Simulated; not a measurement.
# BrH6NSi2: single points with varied inputs

How do the results and run time of BrH6NSi2 respond when the settings are drawn wide?

The runs use an electronic-structure code, Gaussian basis; the settings change from run to run.

### 1 The molecule

The geometry comes from an earlier relaxation with PBE0-D4 in a triple-zeta def2 set; it is a stationary point, not always the lowest conformer.

SMILES `N[SiH]([SiH3])Br`, 10 atoms, charge 0, spin multiplicity 1.

Atoms are counted from 1 here; the program's logs count them from 0.

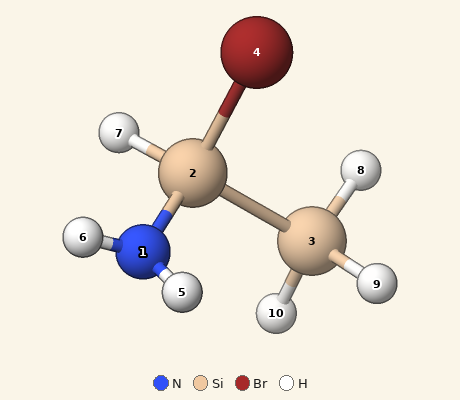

The geometry (nitrogen blue, silicon light orange, bromine red, hydrogen white); atoms are numbered from 1 in the order of the file.

Geometry (Å):

```
atom    x (Å)    y (Å)    z (Å)
  N1  -0.4864   1.7216   0.1040
 Si2  -0.4885   0.1056   0.6526
 Si3   1.0711  -1.1483  -0.5508
 Br4  -2.4539  -0.9717   0.3916
  H5  -0.5241   1.9212  -0.8831
  H6  -0.9655   2.4331   0.6340
  H7  -0.2658   0.1381   2.1175
  H8   0.9724  -2.5787  -0.1637
  H9   0.7702  -1.0109  -2.0020
 H10   2.4536  -0.6609  -0.2970
```

### 2 PBE-QIDH/6-31G*

The input, in.yaml:

```yaml
crystal:
  periodic: [false, false, false]
  atoms:
    - {symbol: N, position_ang: [-0.486369, 1.721578, 0.103997]}
    - {symbol: Si, position_ang: [-0.488508, 0.105561, 0.652633]}
    - {symbol: Si, position_ang: [1.071060, -1.148338, -0.550846]}
    - {symbol: Br, position_ang: [-2.453904, -0.971670, 0.391630]}
    - {symbol: H, position_ang: [-0.524113, 1.921234, -0.883133]}
    - {symbol: H, position_ang: [-0.965545, 2.433061, 0.633970]}
    - {symbol: H, position_ang: [-0.265753, 0.138111, 2.117458]}
    - {symbol: H, position_ang: [0.972424, -2.578726, -0.163682]}
    - {symbol: H, position_ang: [0.770189, -1.010897, -2.001992]}
    - {symbol: H, position_ang: [2.453618, -0.660914, -0.297037]}
basis:
  gaussian: {orbitals: "6-31G*"}
hamiltonian: {xc: {name: PBE-QIDH}}
```

The run is started by

```sh
dft run in.yaml --threads 4 --pin off --events-out ev --progress --plain --max-ram 10444MiB
```

Log:

```text
Functional definition: PBE-QIDH
  name "PBE-QIDH"
  cite "Brémond, Sancho-García, Pérez-Jiménez & Adamo, J. Chem. Phys. 141, 031101 (2014) doi:10.1063/1.4890314"
  cite "Perdew, Burke & Ernzerhof, Phys. Rev. Lett. 77, 3865 (1996) doi:10.1103/PhysRevLett.77.3865"
  parameter a = 3^(-1/3)
  parameter c = 1/3
  exchange = (1 - a)*pbe_x + a*exact_x
  correlation = (1 - c)*pbe_c + c*(mp2_os + mp2_ss)
989 factors; integrals over basis functions are off by at most 1.1e-3 eV
mean field evaluation 1: about -87342.1105 eV, gradient 3.4e1 eV
mean field evaluation 2: about -87342.1454 eV, gradient 3.4e1 eV
mean field evaluation 4: about -87344.6263 eV, gradient 2.3e0 eV
mean field evaluation 8: about -87344.6435 eV, gradient 2.6e-2 eV
mean field evaluation 16: about -87344.6436 eV, gradient 6.9e-6 eV
mean field -87344.64355314 eV, -3209.8564462522 hartree, gradient 1.9e-6 eV, S^2 0.000000; 0 other end points of the search recorded, 0 dependent functions left out
20 core orbitals not correlated: weight in the atoms' cores, before any rotation towards them, 1.000 or more for the frozen orbitals, at most 0.000 for the correlated occupied ones
reference -87344.64356482 eV, -3209.8564466812 hartree; 18, 18 occupied and 62, 62 virtual orbitals, 989 factors
second order -17.90353970 eV of doubles, -0.00000000 eV of singles
Total energy: -87350.61141138 eV, -3210.0757609974 hartree
```

It took 1.6 s on 4 threads of Intel Xeon at 2.80GHz, shared host.

### 3 RPA/def2-TZVP

This run has the search for lower states set to full.

Edit in.yaml of step 2 so:

```diff
@@ -14,3 +14,5 @@
 basis:
-  gaussian: {orbitals: "6-31G*"}
-hamiltonian: {xc: {name: PBE-QIDH}}
+  gaussian: {orbitals: def2-TZVP}
+hamiltonian: {xc: {name: HSE06}}
+correlation: {method: rpa}
+scf: {lower_state_search: full}
```

Same command.

Log, shortened:

```text
Functional definition: HSE06
  name "HSE06"
  cite "Heyd, Scuseria & Ernzerhof, J. Chem. Phys. 118, 8207 (2003) doi:10.1063/1.1564060"
  cite "Krukau, Vydrov, Izmaylov & Scuseria, J. Chem. Phys. 125, 224106 (2006) doi:10.1063/1.2404663"
  cite "Heyd & Scuseria, J. Chem. Phys. 120, 7274 (2004) doi:10.1063/1.1668634"
  cite "Ernzerhof & Perdew, J. Chem. Phys. 109, 3313 (1998) doi:10.1063/1.476928"
  cite "Perdew, Burke & Ernzerhof, Phys. Rev. Lett. 77, 3865 (1996) doi:10.1103/PhysRevLett.77.3865"
  parent pbe
[...]
  # The whole range is PBE's own exchange, as in plane waves. The composition of these papers is wPBEh.
[...]
1264 factors; integrals over basis functions are off by at most 1.4e-3 eV
90 factors; integrals over basis functions are off by at most 6.3e-7 eV
[...]
mean field -87375.74035566 eV, -3210.9992326667 hartree, gradient 5.8e-6 eV, S^2 0.000000; 0 other end points of the search recorded, 0 dependent functions left out
20 core orbitals not correlated: weight in the atoms' cores, before any rotation towards them, 1.000 or more for the frozen orbitals, at most 0.000 for the correlated occupied ones
reference -87302.79937855 eV, -3208.3187011989 hartree; 18, 18 occupied and 151, 151 virtual orbitals, 1264 factors
Total energy: -87333.12413123 eV, -3209.4331153052 hartree
```

Wall time 4 s (4 threads of Intel Xeon at 2.80GHz, shared host); peak memory 0.51 GiB.

### 4 HF/def2-mTZVPP

This run has atoms shaken by 0.08 Å, density fitting with def2-universal-jkfit.

The input, in.yaml:

```yaml
crystal:
  periodic: [false, false, false]
  atoms:
    - {symbol: N, position_ang: [-0.437379, 1.775387, 0.107621]}
    - {symbol: Si, position_ang: [-0.373391, 0.053075, 0.770799]}
    - {symbol: Si, position_ang: [1.107385, -1.288581, -0.539030]}
    - {symbol: Br, position_ang: [-2.510792, -0.908961, 0.373708]}
    - {symbol: H, position_ang: [-0.526577, 1.959826, -0.832002]}
    - {symbol: H, position_ang: [-0.870786, 2.401982, 0.588697]}
    - {symbol: H, position_ang: [-0.386439, 0.137340, 2.111555]}
    - {symbol: H, position_ang: [0.906968, -2.569091, -0.181902]}
    - {symbol: H, position_ang: [0.818264, -1.029668, -1.941917]}
    - {symbol: H, position_ang: [2.326281, -0.534445, -0.248917]}
basis:
  gaussian: {orbitals: def2-mTZVPP, fitting: {mean_field: def2-universal-jkfit}}
hamiltonian: {xc: {name: HF}}
```

The command is unchanged.

Log:

```text
Functional definition: HF
  name "HF"
  cite "Fock, Z. Phys. 61, 126 (1930) doi:10.1007/BF01340294"
  parent pbe
  exchange = exact_x
  correlation = 0
707 factors; integrals over basis functions are off by at most 4.0e-1 eV
mean field evaluation 1: about -87298.9823 eV, gradient 3.4e1 eV
mean field evaluation 2: about -87301.2160 eV, gradient 1.9e1 eV
mean field evaluation 4: about -87301.9595 eV, gradient 5.5e-1 eV
mean field -87301.96262757 eV, -3208.2879511677 hartree, gradient 1.8e-5 eV, S^2 0.000000; 0 other end points of the search recorded, 0 dependent functions left out
reference -87301.96262757 eV, -3208.2879511677 hartree; 38, 38 occupied and 106, 106 virtual orbitals, 707 factors
Total energy: -87301.96262757 eV, -3208.2879511677 hartree
```

Run time: 0.55 s. Hardware: 4 threads of Intel Xeon at 2.80GHz, shared host.

### 5 wB97M-V/cc-pVDZ

This run has charge +1, multiplicity 2, a point charge of 1.00 e beside it.

The input, in.yaml:

```yaml
crystal:
  periodic: [false, false, false]
  atoms:
    - {symbol: N, position_ang: [-0.486369, 1.721578, 0.103997]}
    - {symbol: Si, position_ang: [-0.488508, 0.105561, 0.652633]}
    - {symbol: Si, position_ang: [1.071060, -1.148338, -0.550846]}
    - {symbol: Br, position_ang: [-2.453904, -0.971670, 0.391630]}
    - {symbol: H, position_ang: [-0.524113, 1.921234, -0.883133]}
    - {symbol: H, position_ang: [-0.965545, 2.433061, 0.633970]}
    - {symbol: H, position_ang: [-0.265753, 0.138111, 2.117458]}
    - {symbol: H, position_ang: [0.972424, -2.578726, -0.163682]}
    - {symbol: H, position_ang: [0.770189, -1.010897, -2.001992]}
    - {symbol: H, position_ang: [2.453618, -0.660914, -0.297037]}
basis:
  gaussian: {orbitals: cc-pVDZ, point_charges: [{charge: 1.00, position_ang: [6.946, -0.504, -0.764]}]}
total_charge: 1
magnetization: {spin_polarized: true, initial_magnetization: 1}
hamiltonian: {xc: {name: wB97M-V}}
```

Same command.

Log, shortened:

```text
Functional definition: wB97M-V
  name "wB97M-V"
  cite "Mardirossian & Head-Gordon, J. Chem. Phys. 144, 214110 (2016) doi:10.1063/1.4952647"
  cite "Becke, J. Chem. Phys. 107, 8554 (1997) doi:10.1063/1.475007"
  cite "Vydrov & Van Voorhis, J. Chem. Phys. 133, 244103 (2010) doi:10.1063/1.3521275"
  # Of w^i u^j: cxij and so on, Table III.
[...]
  gx(w, u) = 1 - cx + cx01*u + cx10*w
  gss(w, u) = css00 + css04*u^4 + css10*w + css20*w^2 + css43*w^4*u^3
  gos(w, u) = cos00 + cos10*w + (cos20 + cos21*u)*w^2 + (cos60 + cos61*u)*w^6
[...]
      + integral(e_c_pw_mod_opposite_spin*gos(b97_w_opposite, b97_u_opposite)) + vv10(b, c)
1074 factors; integrals over basis functions are off by at most 1.4e-3 eV
326 factors; integrals over basis functions are off by at most 7.2e-6 eV
[...]
mean field -87372.67400126 eV, -3210.8865462209 hartree, gradient 7.1e-6 eV, S^2 0.761476; 4 other end points of the search recorded, 0 dependent functions left out
reference -87372.67404764 eV, -3210.8865479254 hartree; 38, 37 occupied and 69, 70 virtual orbitals, 1074 factors
Total energy: -87372.67404764 eV, -3210.8865479254 hartree
```

Run time: 15 s. Hardware: 4 threads of Intel Xeon at 2.80GHz, shared host; peak memory 0.66 GiB.

⟨S²⟩ 0.761.

### 6 r2SCAN50/def2-TZVPP

This run has D3(BJ) dispersion.

Edit in.yaml of step 5 so:

```diff
@@ -14,5 +14,4 @@
 basis:
-  gaussian: {orbitals: cc-pVDZ, point_charges: [{charge: 1.00, position_ang: [6.946, -0.504, -0.764]}]}
-total_charge: 1
-magnetization: {spin_polarized: true, initial_magnetization: 1}
-hamiltonian: {xc: {name: wB97M-V}}
+  gaussian: {orbitals: def2-TZVPP}
+hamiltonian: {xc: {name: r2SCAN50}, dispersion: d3bj}
+output: {forces: true}
```

Launched as before.

Log, shortened:

```text
Warning: the engine holds no damping parameters fitted to this dispersion correction and functional, so the run takes those fitted to r2scan50 beside the three-body term, which d3bj leaves out (hamiltonian.dispersion, under Limitations)
Functional definition: r2SCAN50
  name "r2SCAN50"
  cite "Bursch, Neugebauer, Ehlert & Grimme, J. Chem. Phys. 156, 134105 (2022) doi:10.1063/5.0086040"
  cite "Furness, Kaplan, Ning, Perdew & Sun, J. Phys. Chem. Lett. 11, 8208 (2020) doi:10.1021/acs.jpclett.0c02405"
  cite "Furness, Kaplan, Ning, Perdew & Sun, J. Phys. Chem. Lett. 11, 9248 (2020) doi:10.1021/acs.jpclett.0c03077"
  parent r2scan
[...]
1598 factors; their error is unknown
[...]
mean field -87389.30618670 eV, -3211.4977677620 hartree, gradient 3.5e-5 eV, S^2 0.000000; 0 other end points of the search recorded, 0 dependent functions left out
[...]
reference -87389.30619478 eV, -3211.4977680590 hartree; 38, 38 occupied and 209, 209 virtual orbitals, 1598 factors
Total energy: -87389.41027088 eV, -3211.5015927852 hartree
Atom 0 at    -0.486369     1.721578     0.103997 Å, force    -0.259079     0.000136    -0.074391 eV/Å
Atom 1 at    -0.488508     0.105561     0.652633 Å, force    -0.041262     0.246516     0.027826 eV/Å
Atom 2 at     1.071060    -1.148338    -0.550846 Å, force     0.069047    -0.075321    -0.067313 eV/Å
Atom 3 at    -2.453904    -0.971670     0.391630 Å, force     0.212355     0.132316     0.024588 eV/Å
Atom 4 at    -0.524113     1.921234    -0.883133 Å, force     0.008381    -0.087625     0.472119 eV/Å
Atom 5 at    -0.965545     2.433061     0.633970 Å, force     0.221519    -0.334171    -0.264718 eV/Å
Atom 6 at    -0.265753     0.138111     2.117458 Å, force    -0.050750    -0.015339    -0.246474 eV/Å
Atom 7 at     0.972424    -2.578726    -0.163682 Å, force     0.013632     0.221010    -0.058564 eV/Å
Atom 8 at     0.770189    -1.010897    -2.001992 Å, force     0.044612    -0.017348     0.222955 eV/Å
Atom 9 at     2.453618    -0.660914    -0.297037 Å, force    -0.218455    -0.070173    -0.036029 eV/Å
Dipole moment:     0.192599     0.387908    -0.079930 e Å
```

It took 5.5 s on 4 threads of Intel Xeon at 2.80GHz, shared host; peak memory 0.85 GiB.

Largest force 0.480 eV/Å, dipole 2.12 D.

(Part 1 of 2 ends here.)
